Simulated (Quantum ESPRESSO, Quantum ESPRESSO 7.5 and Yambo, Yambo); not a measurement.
# WO3 (Pm-3m): G0W0 with Yambo, start to end

How does a plane-wave GW calculation on WO3 (Pm-3m) run from the first input to the gap?

Method: PBEsol and many-body steps on it, plane waves, in Quantum ESPRESSO 7.5 and Yambo 5.3.0.

## 1. Set-up

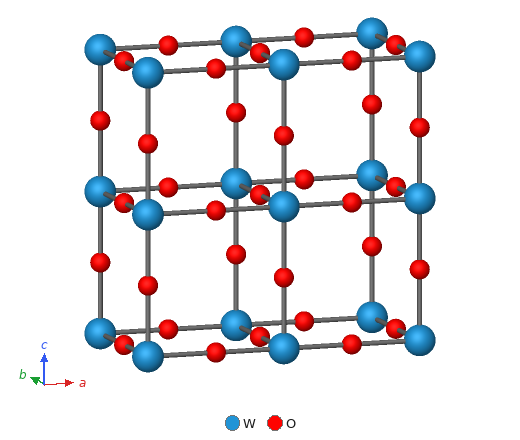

The cell as given, slightly off an axis (tungsten blue, oxygen red). 2×1×2 cells are drawn. Some periodic images of atoms are drawn too.

The cell and positions are those that the Materials Project relaxed with its own functionals (PBE, PBE+U or r2SCAN), kept fixed. Spin-orbit coupling is left out unless a step names it.

## 2. Ground state

This step: Quantum ESPRESSO 7.5; DFT, PBEsol, plane waves, norm-conserving pseudopotentials.

The ground-state density comes first.

Contents of pw.in:

```
&control
  calculation = 'scf'
  prefix = 'x'
  outdir = 'o'
  pseudo_dir = 'pseudo'
/
&system
  ibrav = 0
  nat = 4
  ntyp = 2
  ecutwfc = 72.0
  nbnd = 22
  force_symmorphic = .true.
/
&electrons
  conv_thr = 1e-10
  electron_maxstep = 80
  mixing_beta = 0.5
/
ATOMIC_SPECIES
  W 183.84 W.upf
  O 15.999 O.upf
CELL_PARAMETERS angstrom
  3.8062047500 0.0000000000 0.0000000000
  0.0000000000 3.8062047500 0.0000000000
  0.0000000000 0.0000000000 3.8062047500
ATOMIC_POSITIONS crystal
  W 0.0000000000 0.0000000000 0.0000000000
  O 0.0000000000 0.0000000000 0.5000000000
  O 0.0000000000 0.5000000000 0.0000000000
  O 0.5000000000 0.0000000000 0.0000000000
K_POINTS automatic
  6 6 6 0 0 0
```

Command:

```console
$ OMP_NUM_THREADS=1 mpirun -n 4 pw.x -nk 4 -in pw.in > pw.out
```

Log:

```text
Program PWSCF v.7.5 starts

     This program is part of the open-source Quantum ESPRESSO suite
     for quantum simulation of materials; please cite
         "P. Giannozzi et al., J. Phys.:Condens. Matter 21 395502 (2009);
         "P. Giannozzi et al., J. Phys.:Condens. Matter 29 465901 (2017);
         "P. Giannozzi et al., J. Chem. Phys. 152 154105 (2020);
     in publications or presentations arising from this work. More details at
     Message from routine setup:
     using ibrav=0 with symmetry is DISCOURAGED, use correct ibrav instead

     G-vector sticks info

     bravais-lattice index     =            0
     lattice parameter (alat)  =       7.1927  a.u.
     unit-cell volume          =     372.1115 (a.u.)^3
     number of atoms/cell      =            4
     number of atomic types    =            2
     number of electrons       =        32.00
     number of Kohn-Sham states=           22
     kinetic-energy cutoff     =      72.0000  Ry
     charge density cutoff     =     288.0000  Ry
     scf convergence threshold =      1.0E-10
     mixing beta               =       0.5000
     number of iterations used =            8  plain     mixing
     Exchange-correlation= PBESOL
                           (   1   4  10   8   0   0   0)

     celldm(1)=   7.192685  celldm(2)=   0.000000  celldm(3)=   0.000000
     celldm(4)=   0.000000  celldm(5)=   0.000000  celldm(6)=   0.000000

     crystal axes: (cart. coord. in units of alat)
               a(1) = (   1.000000   0.000000   0.000000 )
               a(2) = (   0.000000   1.000000   0.000000 )
               a(3) = (   0.000000   0.000000   1.000000 )

     reciprocal axes: (cart. coord. in units 2 pi/alat)
               b(1) = (  1.000000  0.000000  0.000000 )
               b(2) = (  0.000000  1.000000  0.000000 )
               b(3) = (  0.000000  0.000000  1.000000 )
     Pseudo is Norm-conserving + core correction, Zval = 14.0
     Generated using ONCVPSP code by D. R. Hamann
     Using radial grid of 1396 points,  8 beta functions with:
     Pseudo is Norm-conserving + core correction, Zval =  6.0
     Generated using ONCVPSP code by D. R. Hamann
     Using radial grid of  936 points,  5 beta functions with:
     W                14.00   183.84000     W ( 1.00)
     O                 6.00    15.99900     O ( 1.00)

     48 Sym. Ops., with inversion, found

   Cartesian axes

     site n.     atom                  positions (alat units)
         1        W      tau(   1) = (   0.0000000   0.0000000   0.0000000  )
         2        O      tau(   2) = (   0.0000000   0.0000000   0.5000000  )
         3        O      tau(   3) = (   0.0000000   0.5000000   0.0000000  )
         4        O      tau(   4) = (   0.5000000   0.0000000   0.0000000  )

     number of k points=    20
                       cart. coord. in units 2pi/alat
        k(    1) = (   0.0000000   0.0000000   0.0000000), wk =   0.0092593
        k(    2) = (   0.0000000   0.0000000   0.1666667), wk =   0.0555556
        k(    3) = (   0.0000000   0.0000000   0.3333333), wk =   0.0555556
        k(    4) = (   0.0000000   0.0000000  -0.5000000), wk =   0.0277778
        k(    5) = (   0.0000000   0.1666667   0.1666667), wk =   0.1111111
        k(    6) = (   0.0000000   0.1666667   0.3333333), wk =   0.2222222
        k(    7) = (   0.0000000   0.1666667  -0.5000000), wk =   0.1111111
        k(    8) = (   0.0000000   0.3333333   0.3333333), wk =   0.1111111
        k(    9) = (   0.0000000   0.3333333  -0.5000000), wk =   0.1111111
        k(   10) = (   0.0000000  -0.5000000  -0.5000000), wk =   0.0277778
     [... 8 further rows ...]
        k(   19) = (   0.3333333  -0.5000000  -0.5000000), wk =   0.0555556
        k(   20) = (  -0.5000000  -0.5000000  -0.5000000), wk =   0.0092593

     Dense  grid:    30839 G-vectors     FFT dimensions: (  40,  40,  40)

     Initial potential from superposition of free atoms

     starting charge      31.9995, renormalised to      32.0000
     Starting wfcs are   22 randomized atomic wfcs

     per-process dynamical memory:    28.7 Mb

     Self-consistent Calculation

     iteration #  1     ecut=    72.00 Ry     beta= 0.50

     total energy              =    -250.02275180 Ry
     estimated scf accuracy    <       1.76009403 Ry

     iteration #  2     ecut=    72.00 Ry     beta= 0.50

     total energy              =    -250.32144587 Ry
     estimated scf accuracy    <       1.97511353 Ry

     iteration #  3     ecut=    72.00 Ry     beta= 0.50

     total energy              =    -250.71828608 Ry
     estimated scf accuracy    <       0.05598013 Ry

     iteration #  4     ecut=    72.00 Ry     beta= 0.50

     total energy              =    -250.71935153 Ry
     estimated scf accuracy    <       0.01370278 Ry

     iteration #  5     ecut=    72.00 Ry     beta= 0.50

     total energy              =    -250.72283042 Ry
     estimated scf accuracy    <       0.00271810 Ry

     iteration #  6     ecut=    72.00 Ry     beta= 0.50

     total energy              =    -250.72289765 Ry
     estimated scf accuracy    <       0.00029599 Ry

     iteration #  7     ecut=    72.00 Ry     beta= 0.50

     total energy              =    -250.72300602 Ry
     estimated scf accuracy    <       0.00019338 Ry

     iteration #  8     ecut=    72.00 Ry     beta= 0.50

     total energy              =    -250.72302427 Ry
     estimated scf accuracy    <       0.00000840 Ry

     iteration #  9     ecut=    72.00 Ry     beta= 0.50

     total energy              =    -250.72302680 Ry
     estimated scf accuracy    <       0.00000088 Ry

     iteration # 10     ecut=    72.00 Ry     beta= 0.50

     total energy              =    -250.72302692 Ry
     estimated scf accuracy    <       0.00000003 Ry

     iteration # 11     ecut=    72.00 Ry     beta= 0.50

     total energy              =    -250.72302693 Ry
     estimated scf accuracy    <          4.9E-09 Ry

     iteration # 12     ecut=    72.00 Ry     beta= 0.50

     total energy              =    -250.72302693 Ry
     estimated scf accuracy    <          1.7E-10 Ry

     iteration # 13     ecut=    72.00 Ry     beta= 0.50

     End of self-consistent calculation

          k = 0.0000 0.0000 0.0000 (  3887 PWs)   bands (ev):

   -68.8568 -33.0498 -33.0498 -33.0498 -12.3875 -11.5731 -11.5731   2.8090
     2.8090   2.8090   4.7542   4.7542   4.7542   4.8787   4.8787   4.8787
     6.5158   6.5158   6.5158  11.5515  11.5515  12.7084

          k = 0.0000 0.0000 0.1667 (  3831 PWs)   bands (ev):

   -68.8566 -33.0687 -33.0489 -33.0489 -12.2664 -11.5675 -11.3648   1.8901
     2.7600   2.7600   4.0060   4.0060   4.1861   4.6785   4.8421   4.8421
     6.5296   7.6850   7.6850  11.5548  12.7028  13.3061

          k = 0.0000 0.0000 0.3333 (  3824 PWs)   bands (ev):

   -68.8563 -33.1062 -33.0471 -33.0471 -12.1295 -11.5565 -10.7422  -0.1236
     2.5385   2.5385   3.3608   3.3608   3.6426   4.5305   4.8510   4.8510
     6.5575   9.2938   9.2938  11.5614  13.8300  14.9115

          k = 0.0000 0.0000-0.5000 (  3868 PWs)   bands (ev):

     [... further k-points ...]

     highest occupied, lowest unoccupied level (ev):     5.9304    6.5158

!    total energy              =    -250.72302693 Ry
     estimated scf accuracy    <          3.3E-11 Ry

     The total energy is the sum of the following terms:
     one-electron contribution =    -122.64058618 Ry
     hartree contribution      =      73.45042987 Ry
     xc contribution           =     -57.39851317 Ry
     ewald contribution        =    -144.13435746 Ry

     convergence has been achieved in  13 iterations

     XML data file, charge density, pseudopotentials, collected wavefunctions

=------------------------------------------------------------------------------=
   JOB DONE.
=------------------------------------------------------------------------------=
```

Run time: 8.4 s. Hardware: 4 MPI ranks of Arm Neoverse V1, shared host; peak memory 0.28 GiB; 33 s of CPU time.

Numbers from this step:

```
total energy               : -3411.2606 eV
gap                        : 0.5854 eV
k of the valence top       : -0.5, -0.5, -0.5
k of the conduction bottom : 0, 0, 0
least direct gap           : 1.637 eV
```

The gap is indirect, with the least direct gap 1.05 eV higher.

## 3. Bands along the symmetry lines

The cheap functional maps the bands first; the places of the edges decide which points the dearer methods must see.

Contents of pw.in:

```
&control
  calculation = 'bands'
  prefix = 'x'
  outdir = 'o'
  pseudo_dir = 'pseudo'
/
&system
  ibrav = 0
  nat = 4
  ntyp = 2
  ecutwfc = 72.0
  nbnd = 22
  force_symmorphic = .true.
/
&electrons
  conv_thr = 1e-9
  electron_maxstep = 80
  diago_full_acc = .true.
  diago_thr_init = 5e-6
/
ATOMIC_SPECIES
  W 183.84 W.upf
  O 15.999 O.upf
CELL_PARAMETERS angstrom
  3.8062047500 0.0000000000 0.0000000000
  0.0000000000 3.8062047500 0.0000000000
  0.0000000000 0.0000000000 3.8062047500
ATOMIC_POSITIONS crystal
  W 0.0000000000 0.0000000000 0.0000000000
  O 0.0000000000 0.0000000000 0.5000000000
  O 0.0000000000 0.5000000000 0.0000000000
  O 0.5000000000 0.0000000000 0.0000000000
K_POINTS crystal
  50
  0.00000000 0.00000000 0.00000000 1
  0.00000000 0.06250000 0.00000000 1
  0.00000000 0.12500000 0.00000000 1
  0.00000000 0.18750000 0.00000000 1
  0.00000000 0.25000000 0.00000000 1
  0.00000000 0.31250000 0.00000000 1
  0.00000000 0.37500000 0.00000000 1
  0.00000000 0.43750000 0.00000000 1
  0.00000000 0.50000000 0.00000000 1
  0.06250000 0.50000000 0.00000000 1
  0.12500000 0.50000000 0.00000000 1
  0.18750000 0.50000000 0.00000000 1
  0.25000000 0.50000000 0.00000000 1
  0.31250000 0.50000000 0.00000000 1
  0.37500000 0.50000000 0.00000000 1
  0.43750000 0.50000000 0.00000000 1
  0.50000000 0.50000000 0.00000000 1
  0.43750000 0.43750000 0.00000000 1
  0.37500000 0.37500000 0.00000000 1
  0.31250000 0.31250000 0.00000000 1
  0.25000000 0.25000000 0.00000000 1
  0.18750000 0.18750000 0.00000000 1
  0.12500000 0.12500000 0.00000000 1
  0.06250000 0.06250000 0.00000000 1
  0.00000000 0.00000000 0.00000000 1
  0.06250000 0.06250000 0.06250000 1
  0.12500000 0.12500000 0.12500000 1
  0.18750000 0.18750000 0.18750000 1
  0.25000000 0.25000000 0.25000000 1
  0.31250000 0.31250000 0.31250000 1
  0.37500000 0.37500000 0.37500000 1
  0.43750000 0.43750000 0.43750000 1
  0.50000000 0.50000000 0.50000000 1
  0.43750000 0.50000000 0.43750000 1
  0.37500000 0.50000000 0.37500000 1
  0.31250000 0.50000000 0.31250000 1
  0.25000000 0.50000000 0.25000000 1
  0.18750000 0.50000000 0.18750000 1
  0.12500000 0.50000000 0.12500000 1
  0.06250000 0.50000000 0.06250000 1
  0.00000000 0.50000000 0.00000000 1
  0.50000000 0.50000000 0.50000000 1
  0.50000000 0.50000000 0.43750000 1
  0.50000000 0.50000000 0.37500000 1
  0.50000000 0.50000000 0.31250000 1
  0.50000000 0.50000000 0.25000000 1
  0.50000000 0.50000000 0.18750000 1
  0.50000000 0.50000000 0.12500000 1
  0.50000000 0.50000000 0.06250000 1
  0.50000000 0.50000000 0.00000000 1
```

Log:

```text
[banner, memory and clock lines left out]
Program PWSCF v.7.5 starts

     Atomic positions and unit cell read from directory:
     o/x.save/

     Message from routine setup:
     using ibrav=0 with symmetry is DISCOURAGED, use correct ibrav instead

     G-vector sticks info

     bravais-lattice index     =            0
     lattice parameter (alat)  =       7.1927  a.u.
     unit-cell volume          =     372.1115 (a.u.)^3
     number of atoms/cell      =            4
     number of atomic types    =            2
     number of electrons       =        32.00
     number of Kohn-Sham states=           22
     kinetic-energy cutoff     =      72.0000  Ry
     charge density cutoff     =     288.0000  Ry
     Exchange-correlation= PBESOL
                           (   1   4  10   8   0   0   0)

     celldm(1)=   7.192685  celldm(2)=   0.000000  celldm(3)=   0.000000
     celldm(4)=   0.000000  celldm(5)=   0.000000  celldm(6)=   0.000000

     crystal axes: (cart. coord. in units of alat)
               a(1) = (   1.000000   0.000000   0.000000 )
               a(2) = (   0.000000   1.000000   0.000000 )
               a(3) = (   0.000000   0.000000   1.000000 )

     reciprocal axes: (cart. coord. in units 2 pi/alat)
               b(1) = (  1.000000  0.000000  0.000000 )
               b(2) = (  0.000000  1.000000  0.000000 )
               b(3) = (  0.000000  0.000000  1.000000 )
     Pseudo is Norm-conserving + core correction, Zval = 14.0
     Generated using ONCVPSP code by D. R. Hamann
     Using radial grid of 1396 points,  8 beta functions with:
     Pseudo is Norm-conserving + core correction, Zval =  6.0
     Generated using ONCVPSP code by D. R. Hamann
     Using radial grid of  936 points,  5 beta functions with:
     W                14.00   183.84000     W ( 1.00)
     O                 6.00    15.99900     O ( 1.00)

     48 Sym. Ops., with inversion, found

   Cartesian axes

     site n.     atom                  positions (alat units)
         1        W      tau(   1) = (   0.0000000   0.0000000   0.0000000  )
         2        O      tau(   2) = (   0.0000000   0.0000000   0.5000000  )
         3        O      tau(   3) = (   0.0000000   0.5000000   0.0000000  )
         4        O      tau(   4) = (   0.5000000   0.0000000   0.0000000  )

     number of k points=    50
                       cart. coord. in units 2pi/alat
        k(    1) = (   0.0000000   0.0000000   0.0000000), wk =   0.0400000
        k(    2) = (   0.0000000   0.0625000   0.0000000), wk =   0.0400000
        k(    3) = (   0.0000000   0.1250000   0.0000000), wk =   0.0400000
[...]
[... 38 further rows ...]
        k(   49) = (   0.5000000   0.5000000   0.0625000), wk =   0.0400000
        k(   50) = (   0.5000000   0.5000000   0.0000000), wk =   0.0400000

     Dense  grid:    30839 G-vectors     FFT dimensions: (  40,  40,  40)

     The potential is recalculated from file :
     o/x.save/charge-density

     Starting wfcs are   22 randomized atomic wfcs

     Band Structure Calculation

     End of band structure calculation

          k = 0.0000 0.0000 0.0000 (  3887 PWs)   bands (ev):

   -68.8568 -33.0498 -33.0498 -33.0498 -12.3874 -11.5730 -11.5730   2.8090
     2.8090   2.8090   4.7542   4.7542   4.7542   4.8787   4.8787   4.8787
     6.5158   6.5158   6.5158  11.5515  11.5515  12.7084

          k = 0.0000 0.0625 0.0000 (  3847 PWs)   bands (ev):

   -68.8568 -33.0527 -33.0497 -33.0497 -12.3661 -11.5722 -11.5459   2.6846
[...]
6.5179   6.7494   6.7494  11.5520  11.7777  12.7808

          k = 0.0000 0.1250 0.0000 (  3835 PWs)   bands (ev):

[...]
6.5239   7.2734   7.2734  11.5534  12.3195  13.0177

[...]
k = 0.5000 0.5000 0.0625 (  3848 PWs)   bands (ev):

[...]
10.0817  10.0817  11.4187  13.2777  16.6025  18.4645

          k = 0.5000 0.5000 0.0000 (  3836 PWs)   bands (ev):

   -68.8557 -33.1210 -33.1210 -33.0428 -11.7979 -10.2887 -10.2887  -1.2452
    -0.9355   0.4246   2.4155   2.4155   3.6802   4.0160   4.0160   5.9189
    10.0501  10.0501  11.4179  13.0154  16.6857  18.4640

     XML data file, pseudopotentials, collected wavefunctions
```

Elapsed: 5.2 s, on 4 MPI ranks; peak memory 0.24 GiB; 21 s of CPU time.

Numbers from this step:

- gap: 0.5853 eV
- k of the valence top: 0.5, 0.5, 0.5
- k of the conduction bottom: 0, 0, 0
- least direct gap: 1.637 eV

The gap is 0.585 eV, as in the run before at this level.

Electronic bands along the path, in eV, zero at the top of the highest filled band:

```tsv
point	band 13	band 14	band 15	band 16	band 17	band 18	band 19	band 20
Γ	-1.18	-1.05	-1.05	-1.05	0.59	0.59	0.59	5.62
X	-2.46	-1.47	-1.07	-1.07	0.64	4.10	4.10	5.63
M	-2.25	-1.91	-1.91	-0.01	4.12	4.12	5.49	7.08
Γ	-1.18	-1.05	-1.05	-1.05	0.59	0.59	0.59	5.62
R	-5.41	0.00	0.00	0.00	5.51	5.51	5.51	9.14
X	-2.46	-1.47	-1.07	-1.07	0.64	4.10	4.10	5.63
jump to R	-5.41	0.00	0.00	0.00	5.51	5.51	5.51	9.14
M	-2.25	-1.91	-1.91	-0.01	4.12	4.12	5.49	7.08
```

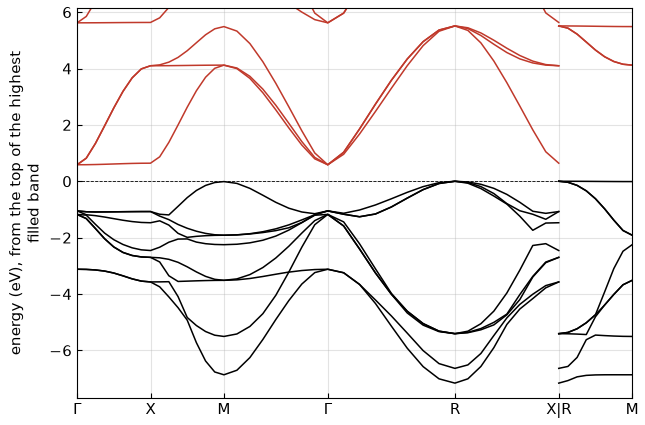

Electronic bands along the path; lines of filled and empty bands in two colours.

(Part 1 of 3 ends here.)

[Paths, hosts, dates, memory and timing lines, banners, echoed tables and standing remarks are left out of the program output.]

[Logs are printed without paths, hosts, clocks, repeated set-up lines and the standing remarks that a program may print on its own settings, such as how far it seeks lower states.]

[Runs of the session that timed out or met a known fault of the program may be left out.]

[Hosts, paths, dates, database ids (printed as entryN), source tags and the programs' standing remarks are cut or masked in the printed files.]
